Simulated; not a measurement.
Values are calculated unless marked as measured or tabulated.
Ionisation ladder of polonium, from Po XXIII to Po XLIV. Each ion is in the ground configuration listed by NIST, and IE = E(next ion) - E(this ion). Level of theory: scalar-relativistic Kohn-Sham, PBE, spin-polarised, spherical densities, finite nucleus; open shells are filled with parallel spins first (spin-orbit coupling, left out, can overturn this in heavy ions); Fermi nuclear charge, rms radius 5.5628 fm (a radial shooting solver on a logarithmic mesh with Libxc functionals).

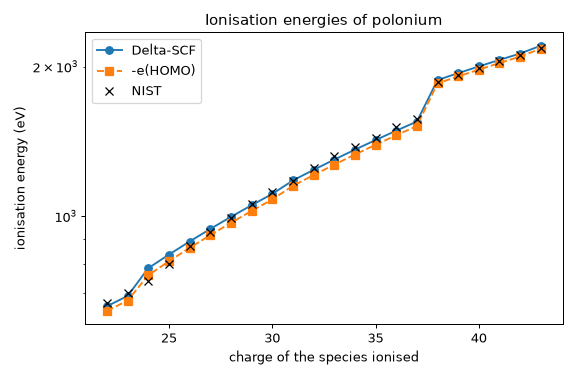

| species | configuration | E (hartree) | IE, Delta-SCF (eV) | -e(HOMO) (eV) | HOMO | IE, NIST (eV) | kind | error (eV) |
|---|---|---|---|---|---|---|---|---|
| Po XXIII | [Kr] 4d10 4f14 5s2 | -21996.6551 | 658.99 | 644.63 | 5s | 670 | theory | -11.0 |
| Po XXIV | [Kr] 4d10 4f14 5s1 | -21972.4376 | 691.08 | 676.57 | 5s up | 700 | theory | -8.9 |
| Po XXV | [Kr] 4d10 4f14 | -21947.0407 | 786.03 | 760.99 | 4f | 740 | theory | +46.0 |
| Po XXVI | [Kr] 4d10 4f13 | -21918.1547 | 837.16 | 811.58 | 4f down | 800 | theory | +37.2 |
| Po XXVII | [Kr] 4d10 4f12 | -21887.3896 | 889.38 | 863.28 | 4f down | 870 | theory | +19.4 |
| Po XXVIII | [Kr] 4d10 4f11 | -21854.7053 | 942.68 | 916.06 | 4f down | 930 | theory | +12.7 |
| Po XXIX | [Kr] 4d10 4f10 | -21820.0627 | 997.00 | 969.89 | 4f down | 990 | theory | +7.0 |
| Po XXX | [Kr] 4d10 4f9 | -21783.4235 | 1052.3 | 1024.8 | 4f down | 1060 | theory | -7.7 |
| Po XXXI | [Kr] 4d10 4f8 | -21744.7506 | 1108.7 | 1080.6 | 4f down | 1120 | theory | -11.3 |
| Po XXXII | [Kr] 4d10 4f7 | -21704.0083 | 1180.2 | 1151.2 | 4f up | 1180 | theory | +0.2 |
| Po XXXIII | [Kr] 4d10 4f6 | -21660.6355 | 1239.5 | 1210.0 | 4f up | 1250 | theory | -10.5 |
| Po XXXIV | [Kr] 4d10 4f5 | -21615.0843 | 1299.8 | 1269.8 | 4f up | 1320 | theory | -20.2 |
| Po XXXV | [Kr] 4d10 4f4 | -21567.3181 | 1361.0 | 1330.6 | 4f up | 1380 | theory | -19.0 |
| Po XXXVI | [Kr] 4d10 4f3 | -21517.3012 | 1423.2 | 1392.3 | 4f up | 1440 | theory | -16.8 |
| Po XXXVII | [Kr] 4d10 4f2 | -21464.9987 | 1486.3 | 1455.0 | 4f up | 1510 | theory | -23.7 |
| Po XXXVIII | [Kr] 4d10 4f1 | -21410.3767 | 1550.4 | 1518.6 | 4f up | 1570 | theory | -19.6 |
| Po XXXIX | [Kr] 4d10 | -21353.4021 | 1879.7 | 1850.6 | 4d | 1865 | theory | +14.7 |
| Po XL | [Kr] 4d9 | -21284.3261 | 1940.6 | 1911.3 | 4d down | 1923 | theory | +17.6 |
| Po XLI | [Kr] 4d8 | -21213.0118 | 2001.9 | 1972.4 | 4d down | 1986 | theory | +15.9 |
| Po XLII | [Kr] 4d7 | -21139.4448 | 2063.5 | 2033.9 | 4d down | 2052 | theory | +11.5 |
| Po XLIII | [Kr] 4d6 | -21063.6129 | 2125.4 | 2095.7 | 4d down | 2115 | theory | +10.4 |
| Po XLIV | [Kr] 4d5 | -20985.5072 | 2204.1 | 2173.5 | 4d up | 2177 | theory | +27.1 |

Reference values: NIST Atomic Spectra Database (exp. = measured, semi-emp. = semi-empirical, theory = theoretical value adopted there). The ionisation energy per charge of the ion left behind rises most, in proportion, at Po XXXIX ([Kr] 4d10), from 40.799 to 48.196 eV. Open shells are spherical and high-spin; term and fine-structure splittings are not resolved. Spin-orbit splitting is averaged out at the scalar-relativistic level.

Cost: 23 timed runs behind this needed 0.18 to 0.25 s of wall time each (median 0.21 s), on one thread (processor not recorded).
